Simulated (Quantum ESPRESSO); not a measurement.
# MnCoO3: parallel and opposed starts

Aim: find out which collinear order of MnCoO3 costs least.

Calculated with Quantum ESPRESSO 7.5; LDA; plane waves with GBRV 1.5 LDA potentials, no spin-orbit coupling.

## (1) The structure

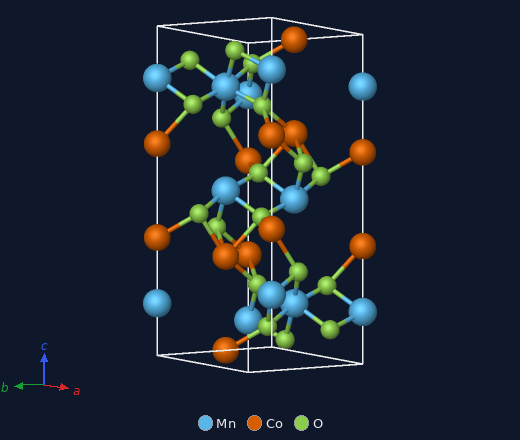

The starting structure, seen from a free direction (manganese blue, cobalt orange, oxygen green). This picture shows the conventional cell, with its axes. Bonds to atoms that aren't drawn are left out. Some periodic images of atoms are drawn too.

As a file:

```cif
data_structure
_symmetry_space_group_name_H-M 'R-3:H'
_symmetry_Int_Tables_number 148
_cell_length_a 4.9259
_cell_length_b 4.9259
_cell_length_c 13.7339
_cell_angle_alpha 90.000
_cell_angle_beta 90.000
_cell_angle_gamma 120.000
_cell_volume 288.60
loop_
_atom_site_label
_atom_site_type_symbol
_atom_site_symmetry_multiplicity
_atom_site_Wyckoff_symbol
_atom_site_fract_x
_atom_site_fract_y
_atom_site_fract_z
_atom_site_occupancy
Mn1 Mn 6 c 0.66667 0.33333 0.17543 1
Co1 Co 6 c 0.33333 0.66667 0.30909 1
O1 O 18 f 0.68553 0.03561 0.08881 1
```

The cell comes from Materials Project 2023-11-01, a database of computed structures, and need not be the stable phase.

## (2) Run 1 (ferro ++++)

The signs are those of the starting moments on the seeded atoms, the atoms that are given a moment.

pw.in

```
&CONTROL
  calculation = 'scf'
  prefix = 'pwscf'
  outdir = './tmp'
  pseudo_dir = './pseudo'
  disk_io = 'nowf'
/
&SYSTEM
  ibrav = 0
  nat = 10
  ntyp = 3
  ecutwfc = 40
  ecutrho = 280
  nbnd = 72
  occupations = 'smearing'
  smearing = 'fd'
  degauss = 0.00367493
  nspin = 2
  starting_magnetization(1) = 0.3
  starting_magnetization(2) = 0.1765
  starting_magnetization(3) = 0
/
&ELECTRONS
  conv_thr = 2d-08
  electron_maxstep = 150
  mixing_beta = 0.3
/
ATOMIC_SPECIES
Mn     54.9380 mn_lda_v1.5.uspp.F.UPF
Co     58.9332 co_lda_v1.2.uspp.F.UPF
O      15.9990 o_lda_v1.2.uspp.F.UPF
CELL_PARAMETERS angstrom
   2.4629624496    1.4219920333    4.5779517513
  -2.4629624496    1.4219920333    4.5779517513
   0.0000000000   -2.8439840666    4.5779517513
ATOMIC_POSITIONS crystal
Mn      0.1579004700    0.1579004700    0.1579004700
Mn      0.8420995300    0.8420995300    0.8420995300
Co      0.3575765300    0.3575765300    0.3575765300
Co      0.6424234700    0.6424234700    0.6424234700
O       0.9468011200    0.5611167400    0.2256569800
O       0.2256569800    0.9468011200    0.5611167400
O       0.5611167400    0.2256569800    0.9468011200
O       0.0531988800    0.4388832600    0.7743430200
O       0.4388832600    0.7743430200    0.0531988800
O       0.7743430200    0.0531988800    0.4388832600
K_POINTS automatic
6 6 6 0 0 0
```

Run with:

```sh
> OMP_NUM_THREADS=1 mpirun -n 4 pw.x -nk 4 -in pw.in > pw.out
```

Log:

```text
Program PWSCF v.7.5 starts

     Message from routine setup:
     using ibrav=0 with symmetry is DISCOURAGED, use correct ibrav instead

     K-points division:     npool     =       4
     Subspace diagonalization in iterative solution of the eigenvalue problem:

     G-vector sticks info
     --------------------
     sticks:   dense  smooth     PW     G-vecs:    dense   smooth      PW
     Sum        1885    1083    331                51401    22277    3769

     Using Slab Decomposition

     bravais-lattice index     =            0
     lattice parameter (alat)  =      10.1845  a.u.
     unit-cell volume          =     649.1933 (a.u.)^3
     number of atoms/cell      =           10
     number of atomic types    =            3
     number of electrons       =       100.00
     number of Kohn-Sham states=           72
     kinetic-energy cutoff     =      40.0000  Ry
     charge density cutoff     =     280.0000  Ry
     scf convergence threshold =      2.0E-08
     mixing beta               =       0.3000
     number of iterations used =            8  plain     mixing
     Exchange-correlation= SLA  PZ   NOGX NOGC
                           (   1   1   0   0   0   0   0)

     celldm(1)=  10.184535  celldm(2)=   0.000000  celldm(3)=   0.000000
     celldm(4)=   0.000000  celldm(5)=   0.000000  celldm(6)=   0.000000

     crystal axes: (cart. coord. in units of alat)
               a(1) = (   0.456999   0.263849   0.849433 )
               a(2) = (  -0.456999   0.263849   0.849433 )
               a(3) = (   0.000000  -0.527697   0.849433 )

     reciprocal axes: (cart. coord. in units 2 pi/alat)
               b(1) = (  1.094094  0.631675  0.392419 )
               b(2) = ( -1.094094  0.631675  0.392419 )
               b(3) = (  0.000000 -1.263351  0.392419 )

     PseudoPot. # 1 for Mn read from file:
     mn_lda_v1.5.uspp.F.UPF
     Pseudo is Ultrasoft + core correction, Zval = 15.0
     Generated by new atomic code, or converted to UPF format
     Using radial grid of  859 points,  6 beta functions with:
                l(1) =   0
                l(2) =   0
                l(3) =   1
                l(4) =   1
                l(5) =   2
                l(6) =   2
     Q(r) pseudized with  8 coefficients,  rinner =    0.950   0.950   0.950
                                                       0.950   0.950

     PseudoPot. # 2 for Co read from file:
     co_lda_v1.2.uspp.F.UPF
     Pseudo is Ultrasoft + core correction, Zval = 17.0
     Generated by new atomic code, or converted to UPF format
     Using radial grid of  863 points,  6 beta functions with:
                l(1) =   0
                l(2) =   0
                l(3) =   1
                l(4) =   1
                l(5) =   2
                l(6) =   2
     Q(r) pseudized with  8 coefficients,  rinner =    1.200   1.200   1.200
                                                       1.200   1.200

     PseudoPot. # 3 for O  read from file:
     o_lda_v1.2.uspp.F.UPF
     Pseudo is Ultrasoft + core correction, Zval =  6.0
     Generated by new atomic code, or converted to UPF format
     Using radial grid of  737 points,  5 beta functions with:
                l(1) =   0
                l(2) =   0
                l(3) =   1
                l(4) =   1
                l(5) =   2
     Q(r) pseudized with  8 coefficients,  rinner =    0.900   0.900   0.900
                                                       0.900   0.900

     atomic species   valence    mass     pseudopotential
     Mn               15.00    54.93800     Mn( 1.00)
     Co               17.00    58.93320     Co( 1.00)
     O                 6.00    15.99900     O ( 1.00)

     Starting magnetic structure
     atomic species   magnetization
     Mn              0.300
     Co              0.176
     O               0.000

      6 Sym. Ops., with inversion, found

   Cartesian axes

     site n.     atom                  positions (alat units)
         1        Mn     tau(   1) = (   0.0000000  -0.0000000   0.4023774  )
         2        Mn     tau(   2) = (  -0.0000000   0.0000000   2.1459202  )
         3        Co     tau(   3) = (  -0.0000000   0.0000000   0.9112114  )
         4        Co     tau(   4) = (  -0.0000000   0.0000000   1.6370862  )
         5        O      tau(   5) = (   0.1762575   0.2787835   1.4725548  )
         6        O      tau(   6) = (  -0.3295623   0.0132517   1.4725548  )
         7        O      tau(   7) = (   0.1533049  -0.2920352   1.4725548  )
         8        O      tau(   8) = (  -0.1762575  -0.2787835   1.0757427  )
         9        O      tau(   9) = (  -0.1533049   0.2920352   1.0757427  )
        10        O      tau(  10) = (   0.3295623  -0.0132517   1.0757427  )

     number of k points=    40  Fermi-Dirac smearing, width (Ry)=  0.0037
                       cart. coord. in units 2pi/alat
        k(    1) = (   0.0000000   0.0000000   0.0000000), wk =   0.0046296
        k(    2) = (   0.0000000  -0.2105584   0.0654031), wk =   0.0277778
        k(    3) = (   0.0000000  -0.4211169   0.1308063), wk =   0.0277778
        k(    4) = (  -0.0000000   0.6316753  -0.1962094), wk =   0.0138889
        k(    5) = (  -0.1823490  -0.1052792   0.1308063), wk =   0.0277778
        [... 35 further k-points ...]

     Dense  grid:    51401 G-vectors     FFT dimensions: (  60,  60,  60)

     Smooth grid:    22277 G-vectors     FFT dimensions: (  45,  45,  45)

     Check: negative core charge=   -0.000043
     Generating pointlists ...
     new r_m :   0.1453 (alat units)  1.4795 (a.u.) for type    1
     new r_m :   0.1520 (alat units)  1.5485 (a.u.) for type    2
     new r_m :   0.1453 (alat units)  1.4795 (a.u.) for type    3

     Initial potential from superposition of free atoms

     starting charge      96.9998, renormalised to     100.0000
     Starting wfcs are   76 randomized atomic wfcs

     Self-consistent Calculation

     iteration #  1     ecut=    40.00 Ry     beta= 0.30
     Davidson diagonalization with overlap
     ethr =  1.00E-02,  avg # of iterations =  4.3

     total energy              =   -1210.16393111 Ry
     estimated scf accuracy    <      10.71151710 Ry

     total magnetization       =    12.44 Bohr mag/cell
     absolute magnetization    =    12.48 Bohr mag/cell

     iteration #  2     ecut=    40.00 Ry     beta= 0.30
     Davidson diagonalization with overlap
     ethr =  1.00E-02,  avg # of iterations =  2.0

     total energy              =   -1211.73455372 Ry
     estimated scf accuracy    <       5.77547017 Ry

     total magnetization       =     7.77 Bohr mag/cell
     absolute magnetization    =     8.11 Bohr mag/cell

     iteration #  3     ecut=    40.00 Ry     beta= 0.30
     Davidson diagonalization with overlap
     ethr =  5.78E-03,  avg # of iterations =  1.0

     total energy              =   -1212.21098948 Ry
     estimated scf accuracy    <      15.00853864 Ry

     total magnetization       =    11.84 Bohr mag/cell
     absolute magnetization    =    11.88 Bohr mag/cell

     [... further iterations left out ...]

     iteration # 12     ecut=    40.00 Ry     beta= 0.30
     Davidson diagonalization with overlap
     ethr =  3.43E-08,  avg # of iterations =  1.3

     total energy              =   -1212.84129978 Ry
     estimated scf accuracy    <       0.00000161 Ry

     total magnetization       =    11.86 Bohr mag/cell
     absolute magnetization    =    11.90 Bohr mag/cell

     iteration # 13     ecut=    40.00 Ry     beta= 0.30
     Davidson diagonalization with overlap
     ethr =  1.61E-09,  avg # of iterations =  2.0

     total energy              =   -1212.84130013 Ry
     estimated scf accuracy    <       0.00000146 Ry

     total magnetization       =    11.86 Bohr mag/cell
     absolute magnetization    =    11.90 Bohr mag/cell

     iteration # 14     ecut=    40.00 Ry     beta= 0.30
     Davidson diagonalization with overlap
     ethr =  1.46E-09,  avg # of iterations =  1.2

     total energy              =   -1212.84130026 Ry
     estimated scf accuracy    <       0.00000011 Ry

     total magnetization       =    11.86 Bohr mag/cell
     absolute magnetization    =    11.90 Bohr mag/cell

     iteration # 15     ecut=    40.00 Ry     beta= 0.30
     Davidson diagonalization with overlap
     ethr =  1.14E-10,  avg # of iterations =  1.5

     Magnetic moment per site  (integrated on atomic sphere of radius R)
     atom   1 (R=0.145)  charge= 11.7441  magn=  2.3761
     atom   2 (R=0.145)  charge= 11.7441  magn=  2.3761
     atom   3 (R=0.152)  charge= 14.2466  magn=  2.4592
     atom   4 (R=0.152)  charge= 14.2466  magn=  2.4592
     atom   5 (R=0.145)  charge=  5.2149  magn=  0.1713
     atom   6 (R=0.145)  charge=  5.2149  magn=  0.1713
     atom   7 (R=0.145)  charge=  5.2149  magn=  0.1713
     atom   8 (R=0.145)  charge=  5.2149  magn=  0.1713
     atom   9 (R=0.145)  charge=  5.2149  magn=  0.1713
     atom  10 (R=0.145)  charge=  5.2149  magn=  0.1713

     End of self-consistent calculation

     [... lines left out ...]
     the Fermi energy is    11.4808 ev

!    total energy              =   -1212.84130029 Ry
     estimated scf accuracy    <          6.5E-09 Ry
     smearing contrib. (-TS)   =      -0.00574594 Ry
     internal energy E=F+TS    =   -1212.83555435 Ry

     The total energy is F=E-TS. E is the sum of the following terms:
     one-electron contribution =    -667.49322533 Ry
     hartree contribution      =     384.87833851 Ry
     xc contribution           =    -159.77019079 Ry
     ewald contribution        =    -770.45047673 Ry

     total magnetization       =    11.86 Bohr mag/cell
     absolute magnetization    =    11.90 Bohr mag/cell

     convergence has been achieved in  15 iterations

=------------------------------------------------------------------------------=
   JOB DONE.
=------------------------------------------------------------------------------=
```

The job ended after 3.6 min (4 MPI ranks of Intel Xeon Platinum 8259CL at 2.50GHz (Skylake/Cascade Lake), shared host; peak memory 0.78 GiB).

Spin moment in the atom's sphere by atom:

```csv
atom,spin moment in the atom's sphere (μB)
Mn1,2.38
Mn2,2.38
Co3,2.46
Co4,2.46
O5,0.17
O6,0.17
O7,0.17
O8,0.17
O9,0.17
O10,0.17
```

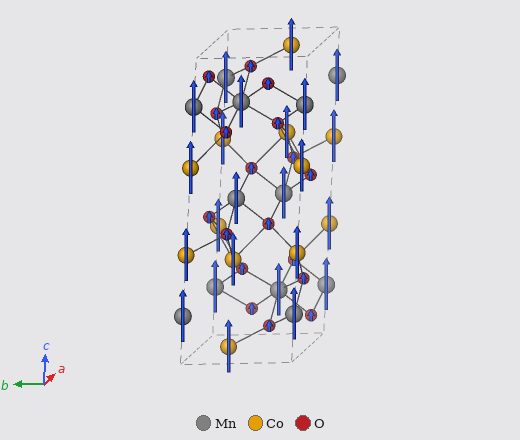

Spin moment in the atom's sphere as arrows, the longest 2.46 μB. Up and down stand for the sign. Arrows give size and sign along the axis of quantisation, drawn up and down the page. Each arrow also spans its atom, so small moments look longer than they are. Bonds to atoms that aren't drawn are left out. Some periodic images of atoms are drawn too.

This step gave:

| Quantity | Value |
| --- | --- |
| smearing term TS | 0.07818 eV |
| magnetization | 11.86 μB |
| absolute magnetization | 11.9 μB |
| final state | ferromagnetic |

(Continued in part 2 of 3.)

[Logs and program files are shortened in this print: banners, set-up blocks, solver, clock and traceback lines can be left out without a mark of their own.]

[Logs are printed without paths, hosts, clocks, repeated set-up lines and the standing remarks that a program may print on its own settings, such as how far it seeks lower states.]

[Hosts, paths, dates, database ids (printed as entryN), source tags and the programs' standing remarks are cut or masked in the printed files.]

[Where a cell is said to come from a database of computed structures, the database is the Materials Project.]
